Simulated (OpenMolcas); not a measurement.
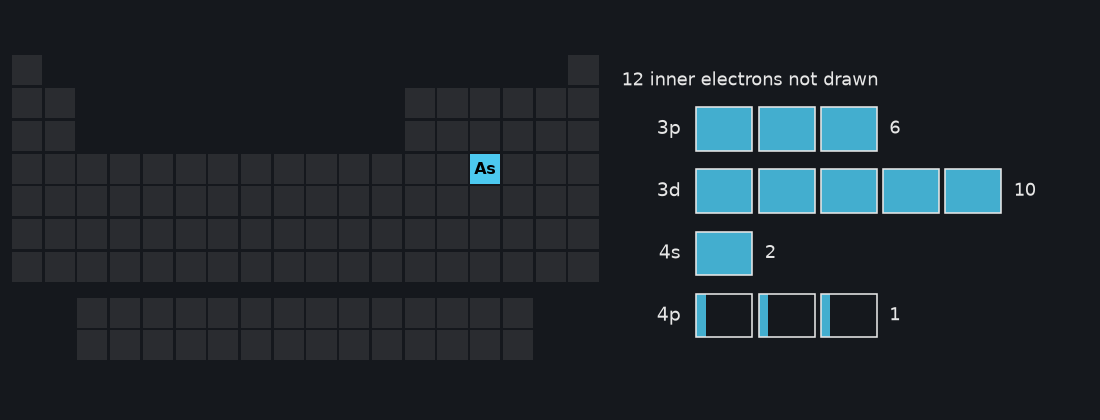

Left, the place of arsenic in the periodic table; right, the outer shells of the leading configuration of the lowest level: a box for each of the 2l + 1 orbitals, shaded by the share of the shell that is filled, with the electron count at the right.

As²⁺: multiconfigurational calculation (part 1 of 2)

- system: As²⁺.
- method: state-averaged RASSCF, active space 3 electrons in the shells 4s 4p 4d; RAS3 4d with at most 2 electrons, basis ANO-RCC, DKH2 scalar Hamiltonian, spin-orbit coupling by RASSI with atomic mean-field integrals (OpenMolcas)

The input:
```
&GATEWAY
Coord
1

As 0.0 0.0 0.0
Basis=ANO-RCC
Group=XYZ
NoMove
AngMom=0.0 0.0 0.0
AMFI
&SEWARD
&RASSCF
FileOrb=start.orb
Symmetry=2
Spin=4
nActEl=3 0 0
Inactive=8 6
Ras2=1 3
CIRoot=1 1 1
SDav=1
CIMx=300
Iter=120 100
PrWF=0.3
OrbListing=Nothing
MaxOrb=0
Atom
>>> COPY $Project.JobIph JOBPRE
&RASSCF
FileOrb=start.orb
Symmetry=2
Spin=4
nActEl=3 0 2
Inactive=8 6
Ras2=1 3
Ras3=5 0
CIRoot=1 1 1
SDav=46
CIMx=300
Iter=120 100
PrWF=0.3
OrbListing=Nothing
MaxOrb=0
Thrs=2.0e-7 1.0e-1 5.0e-4
Atom
>>> COPY $Project.JobIph JOB001
&RASSCF
FileOrb=start.orb
Symmetry=2
Spin=2
nActEl=3 0 2
Inactive=8 6
Ras2=1 3
Ras3=5 0
CIRoot=11 11 1
SDav=116
CIMx=300
Iter=120 100
PrWF=0.3
OrbListing=Nothing
MaxOrb=0
Thrs=2.0e-7 1.0e-1 5.0e-4
Atom
>>> COPY $Project.JobIph JOB002
&RASSCF
FileOrb=start.orb
Symmetry=1
Spin=4
nActEl=3 0 2
Inactive=8 6
Ras2=1 3
Ras3=5 0
CIRoot=3 3 1
SDav=28
CIMx=300
Iter=120 100
PrWF=0.3
OrbListing=Nothing
MaxOrb=0
Thrs=2.0e-7 1.0e-1 5.0e-4
Atom
>>> COPY $Project.JobIph JOB003
&RASSCF
FileOrb=start.orb
Symmetry=1
Spin=2
nActEl=3 0 2
Inactive=8 6
Ras2=1 3
Ras3=5 0
CIRoot=9 9 1
SDav=84
CIMx=300
Iter=120 100
PrWF=0.3
OrbListing=Nothing
MaxOrb=0
Thrs=2.0e-7 1.0e-1 5.0e-4
Atom
>>> COPY $Project.JobIph JOB004
&RASSI
NrOfJobIphs=4 1 11 3 9
1
1 2 3 4 5 6 7 8 9 10 11
1 2 3
1 2 3 4 5 6 7 8 9
IphNames
JOB001
JOB002
JOB003
JOB004
EJob
SpinOrbit
DIPRint=1.0
SOCoupling=1000.0
Subsets=2
MEES
Property=10
'ANGMOM' 1 'ANGMOM' 2 'ANGMOM' 3 'MLTPL  1' 1 'MLTPL  1' 2 'MLTPL  1' 3
'AMFI' 1 'AMFI' 2 'AMFI' 3 'MLTPL  2' 6
SOProperty=3
'ANGMOM' 1 'ANGMOM' 2 'ANGMOM' 3
```

The file start.orb holds starting orbitals from an earlier step. A driver script formed the levels outside the program, from RASSI's spin-orbit matrix and the active-space energies, averaged over the components of each term or state.

Command:
```bash
OMP_NUM_THREADS=1 MOLCAS_MEM=2252 MOLCAS_PROJECT=a pymolcas a.inp > a.log  # once for each step of the input, in one work folder
```

Output (extracts):
```
--- SEWARD ---
Basis set label: AS.ANO-RCC.........

      Electronic valence basis set:
      ------------------
      Associated Effective Charge  33.000000 au
      Associated Actual Charge     33.000000 au
      Nuclear Model: Point charge

      Shell  nPrim  nBasis  Cartesian Spherical Contaminant
         s      20       9        X
         p      17       8        X
         d      11       6                 X
         f       4       4                 X
         g       2       2                 X
                  Relativistic Douglas-Kroll-Hess integrals:
                    - DKH order of Hamiltonian: 2
                    - DKH order of Properties : 0
                  Atomic mean-field integrals
--- RASSCF ---
Wave function specifications:
      -----------------------------

      Number of closed shell electrons          28
      Number of electrons in active shells       3
      Max number of holes in RAS1 space          0
      Max nr of electrons in RAS3 space          2
      Number of inactive orbitals               14
      Number of active orbitals                  9
      Number of secondary orbitals              86
      Spin quantum number                      1.5
      State symmetry                             2
Orbital specifications:
      -----------------------

      Symmetry species                           1   2
                                                ag  au
      Frozen orbitals                            0   0
      Inactive orbitals                          8   6
      Active orbitals                            6   3
      RAS1 orbitals                              0   0
      RAS2 orbitals                              1   3
      RAS3 orbitals                              5   0
      Secondary orbitals                        43  43
      Deleted orbitals                           0   0
      Number of basis functions                 57  52
      Number of CSFs                            46
      Number of root(s) required                 1
      Iter CI   SX   CI       RASSCF       Energy    max ROT     max BLB   max BLB  Level Ln srch  Step   QN
          iter iter root      energy       change     param      element    value   shift minimum  type update
 Nr of preliminary CI iterations:   1
 ###############################################################################
 ###############################################################################
 ###                                                                         ###
 ###                                                                         ###
 ###    WARNING: Problems in orbital optimization.                           ###
 ###                                                                         ###
 ###                                                                         ###
 ###############################################################################
 ###############################################################################
  Warning: In symmetry  1, orbital p=   9 has diagonal density matrix element D(p,p) close to zero. D(p,p)=  5.537756E-24
      Total energies have been shifted. Add                -2000.00 au
        ...
 ###############################################################################
 ###############################################################################
  Warning: In symmetry  1, orbital p=   9 has diagonal density matrix element D(p,p) close to zero. D(p,p)=  4.961433E-24
        4   1    2    1  -257.20923244   -2.27E-12  -5.83E-07    3  18 1 -7.60E-08   0.50   0.00    SX    NO
      Convergence after  4 iterations
        5   1    2    1  -257.20923244   -2.73E-12  -5.83E-07    8  20 2 -5.46E-08   0.50   0.00    SX    NO
      Natural orbitals and occupation numbers for root  1
      sym 1:   0.000000   0.005330   0.005330   0.005330   0.005330   0.005330
      sym 2:   0.991116   0.991116   0.991116
::    RASSCF root number  1 Total energy:  -2257.20923244
--- RASSCF ---
Wave function specifications:
      -----------------------------

      Number of closed shell electrons          28
      Number of electrons in active shells       3
      Max number of holes in RAS1 space          0
      Max nr of electrons in RAS3 space          2
      Number of inactive orbitals               14
      Number of active orbitals                  9
      Number of secondary orbitals              86
      Spin quantum number                      0.5
      State symmetry                             2
Orbital specifications:
      -----------------------

      Symmetry species                           1   2
                                                ag  au
      Frozen orbitals                            0   0
      Inactive orbitals                          8   6
      Active orbitals                            6   3
      RAS1 orbitals                              0   0
      RAS2 orbitals                              1   3
      RAS3 orbitals                              5   0
      Secondary orbitals                        43  43
      Deleted orbitals                           0   0
      Number of basis functions                 57  52
      Number of CSFs                           116
      Number of root(s) required                11
      Iter CI   SX   CI       RASSCF       Energy    max ROT     max BLB   max BLB  Level Ln srch  Step   QN
          iter iter root      energy       change     param      element    value   shift minimum  type update
 Nr of preliminary CI iterations:   1
      Total energies have been shifted. Add                -2000.00 au
        1   1   13    0  -257.39607932    0.00E+00   2.06E-01*   9  15 1  7.88E-02*  0.00   0.00    SX    NO
        2   1   13    0  -257.41131004   -1.52E-02*  1.55E-01*   9  15 1 -6.78E-02*  0.00   0.00    SX    NO
        3   1   13    0  -257.41635267   -5.04E-03*  1.16E-01*   9  15 1  5.60E-02*  0.00   0.00    SX    NO
        4   1   13    0  -257.41897895   -2.63E-03*  7.82E-02    9  15 1 -3.74E-02*  0.00   0.00    SX    NO
        5   1   13    0  -257.42018143   -1.20E-03*  2.98E-02    9  15 1  2.72E-02*  0.00   0.59    LS   YES
        6   1   11    0  -257.42141941   -1.24E-03*  1.19E-02    9  17 1  2.60E-03*  0.00   1.09    QN   YES
        7   1   10    0  -257.42149406   -7.46E-05*  8.90E-03    9  15 1  7.33E-04*  0.00   1.43    QN   YES
        8   1   10    0  -257.42150864   -1.46E-05*  5.83E-04    9  15 1 -4.59E-04   0.00   0.98    QN   YES
        9   1    9    0  -257.42150901   -3.68E-07*  1.11E-04    6  38 1  1.71E-04   0.00   0.81    QN   YES
       10   1    7    0  -257.42150904   -3.06E-08   2.93E-05    3  19 1 -3.03E-05   0.00   0.91    QN   YES
      Convergence after 10 iterations
       11   1    7    0  -257.42150904   -1.53E-09   2.93E-05    9  17 1  9.67E-06   0.00   0.91    QN   YES
      Natural orbitals and occupation numbers for root  1
      sym 1:   1.933705   0.005920   0.005920   0.007783   0.000205   0.000205
      sym 2:   0.028670   0.988921   0.028670
      Natural orbitals and occupation numbers for root  2
      sym 1:   1.933705   0.000205   0.005920   0.007783   0.005920   0.000205
      sym 2:   0.028670   0.028670   0.988921
      Natural orbitals and occupation numbers for root  3
      sym 1:   1.933705   0.005920   0.000205   0.000205   0.005920   0.007783
      sym 2:   0.988921   0.028670   0.028670
::    RASSCF root number  1 Total energy:  -2257.97660029
::    RASSCF root number  2 Total energy:  -2257.97660029
::    RASSCF root number  3 Total energy:  -2257.97660029
::    RASSCF root number  4 Total energy:  -2257.25578279
::    RASSCF root number  5 Total energy:  -2257.25578279
::    RASSCF root number  6 Total energy:  -2257.25578279
::    RASSCF root number  7 Total energy:  -2257.25578279
::    RASSCF root number  8 Total energy:  -2257.25578279
::    RASSCF root number  9 Total energy:  -2257.14262821
::    RASSCF root number 10 Total energy:  -2257.14262821
::    RASSCF root number 11 Total energy:  -2257.14262821
--- RASSCF ---
Wave function specifications:
      -----------------------------

      Number of closed shell electrons          28
      Number of electrons in active shells       3
      Max number of holes in RAS1 space          0
      Max nr of electrons in RAS3 space          2
      Number of inactive orbitals               14
      Number of active orbitals                  9
      Number of secondary orbitals              86
      Spin quantum number                      1.5
      State symmetry                             1
Orbital specifications:
      -----------------------

      Symmetry species                           1   2
                                                ag  au
      Frozen orbitals                            0   0
      Inactive orbitals                          8   6
      Active orbitals                            6   3
      RAS1 orbitals                              0   0
      RAS2 orbitals                              1   3
      RAS3 orbitals                              5   0
      Secondary orbitals                        43  43
      Deleted orbitals                           0   0
      Number of basis functions                 57  52
      Number of CSFs                            28
      Number of root(s) required                 3
      Iter CI   SX   CI       RASSCF       Energy    max ROT     max BLB   max BLB  Level Ln srch  Step   QN
          iter iter root      energy       change     param      element    value   shift minimum  type update
 Nr of preliminary CI iterations:   1
      Total energies have been shifted. Add                -2000.00 au
        1   1    4    0  -257.70731705    0.00E+00  -1.34E-06    9  17 1 -4.91E-07   0.00   0.00    SX    NO
        2   1    3    0  -257.70731705   -7.28E-12   3.18E-07    9  18 1 -1.17E-07   0.00   0.00    SX    NO
        3   1    2    0  -257.70731705    3.64E-12   1.75E-07    9  19 1  5.66E-08   0.00   0.00    SX    NO
        4   1    2    0  -257.70731705   -4.09E-12  -6.35E-08    9  18 1  6.23E-08   0.00   0.00    SX    NO
      Convergence after  4 iterations
        5   1    2    0  -257.70731705    3.64E-12  -6.35E-08    9  19 1  2.20E-08   0.00   0.00    SX    NO
      Natural orbitals and occupation numbers for root  1
      sym 1:   0.997676   0.003483   0.000007   0.002030   0.002030   0.003483
      sym 2:   0.994487   0.994487   0.002317
      Natural orbitals and occupation numbers for root  2
      sym 1:   0.997676   0.002030   0.000007   0.003483   0.003483   0.002030
      sym 2:   0.002317   0.994487   0.994487
      Natural orbitals and occupation numbers for root  3
      sym 1:   0.997676   0.003483   0.003483   0.000007   0.002030   0.002030
      sym 2:   0.994487   0.002317   0.994487
::    RASSCF root number  1 Total energy:  -2257.70731705
::    RASSCF root number  2 Total energy:  -2257.70731705
::    RASSCF root number  3 Total energy:  -2257.70731705
--- RASSCF ---
Wave function specifications:
      -----------------------------

      Number of closed shell electrons          28
      Number of electrons in active shells       3
      Max number of holes in RAS1 space          0
      Max nr of electrons in RAS3 space          2
      Number of inactive orbitals               14
      Number of active orbitals                  9
      Number of secondary orbitals              86
      Spin quantum number                      0.5
      State symmetry                             1
Orbital specifications:
      -----------------------

      Symmetry species                           1   2
                                                ag  au
      Frozen orbitals                            0   0
      Inactive orbitals                          8   6
      Active orbitals                            6   3
      RAS1 orbitals                              0   0
      RAS2 orbitals                              1   3
      RAS3 orbitals                              5   0
      Secondary orbitals                        43  43
      Deleted orbitals                           0   0
      Number of basis functions                 57  52
      Number of CSFs                            84
      Number of root(s) required                 9
      Iter CI   SX   CI       RASSCF       Energy    max ROT     max BLB   max BLB  Level Ln srch  Step   QN
          iter iter root      energy       change     param      element    value   shift minimum  type update
 Nr of preliminary CI iterations:   1
      Total energies have been shifted. Add                -2000.00 au
        1   1   12    0  -257.53781625    0.00E+00   1.15E-01*   9  17 1  1.23E-02*  0.01   0.00    SX    NO
        2   1   11    0  -257.54209858   -4.28E-03* -2.96E-02    4  14 1  4.21E-03*  0.00   0.00    SX    NO
        3   1   11    0  -257.54237649   -2.78E-04* -8.46E-03    4  36 1  3.38E-03*  0.00   0.00    SX    NO
        4   1    9    0  -257.54240192   -2.54E-05* -2.21E-03    4  36 1 -2.45E-03*  0.00   0.00    SX    NO
        5   1    9    0  -257.54240588   -3.96E-06* -4.08E-04    4  36 1  1.78E-03*  0.00   0.62    QN   YES
        6   1    7    0  -257.54240872   -2.84E-06*  2.84E-04    4  19 2 -5.13E-05   0.00   1.03    QN   YES
        7   1    6    0  -257.54240874   -2.16E-08  -6.91E-05    4  14 1  4.74E-06   0.00   1.18    QN   YES
      Convergence after  7 iterations
        8   1    6    0  -257.54240874   -7.56E-10  -6.91E-05    4  36 1 -7.51E-07   0.00   1.18    QN   YES
      Natural orbitals and occupation numbers for root  1
      sym 1:   1.138190   0.003368   0.161733   0.001392   0.003749   0.009544
      sym 2:   0.810398   0.008592   0.863033
      Natural orbitals and occupation numbers for root  2
      sym 1:   1.138191   0.003019   0.009497   0.001401   0.004145   0.161723
      sym 2:   0.911296   0.015111   0.755617
      Natural orbitals and occupation numbers for root  3
      sym 1:   1.138195   0.002598   0.004702   0.009361   0.161696   0.001424
      sym 2:   0.033903   0.969569   0.678551
::    RASSCF root number  1 Total energy:  -2257.60807141
::    RASSCF root number  2 Total energy:  -2257.60807141
::    RASSCF root number  3 Total energy:  -2257.60807141
::    RASSCF root number  4 Total energy:  -2257.60807141
::    RASSCF root number  5 Total energy:  -2257.60807141
::    RASSCF root number  6 Total energy:  -2257.49137151
::    RASSCF root number  7 Total energy:  -2257.44998337
::    RASSCF root number  8 Total energy:  -2257.44998337
::    RASSCF root number  9 Total energy:  -2257.44998337
--- RASSI ---
SPIN-FREE ENERGIES:
  (Shifted by EMIN (a.u.) =      -2257.9766002916)

 SF State       Relative EMIN(au)   Rel lowest level(eV)    D:o, cm**(-1)      L_eff

     2             0.0000000000        0.0000000000              0.0000         1.0
     3             0.0000000000        0.0000000000              0.0000         1.0
     4             0.0000000000        0.0000000000              0.0000         1.0
    13             0.2692832389        7.3275702225          59100.8396         1.0
    14             0.2692832389        7.3275702225          59100.8396         1.0
    15             0.2692832389        7.3275702225          59100.8396         1.0
    16             0.3685288836       10.0281817936          80882.7409         2.0
    17             0.3685288836       10.0281817936          80882.7409         2.0
    18             0.3685288836       10.0281817936          80882.7409         2.0
    19             0.3685288836       10.0281817936          80882.7409         2.0
    20             0.3685288836       10.0281817936          80882.7409         2.0
    21             0.4852287836       13.2037478476         106495.4084         0.0
    22             0.5266169208       14.3299764350         115579.0546         1.0
    23             0.5266169208       14.3299764350         115579.0546         1.0
    24             0.5266169208       14.3299764350         115579.0546         1.0
     7             0.7208175027       19.6144434776         158201.1557         2.0
     8             0.7208175027       19.6144434776         158201.1557         2.0
     9             0.7208175027       19.6144434776         158201.1557         2.0
     5             0.7208175027       19.6144434776         158201.1557         2.0
     6             0.7208175027       19.6144434776         158201.1557         2.0
     1             0.7673678476       20.8811428935         168417.7755         0.0
    12             0.8339720811       22.6935364165         183035.7151         1.0
    10             0.8339720811       22.6935364165         183035.7151         1.0
    11             0.8339720811       22.6935364165         183035.7151         1.0
     Dipole printing threshold changed to   1.00000000E+00
```

(Continued in part 2.) Outcome of the run: converged.

A run of the OpenMolcas calculation behind this took 56 s on one thread of Intel Xeon Platinum 8488C (Sapphire Rapids). The host was shared, so the time is rough.
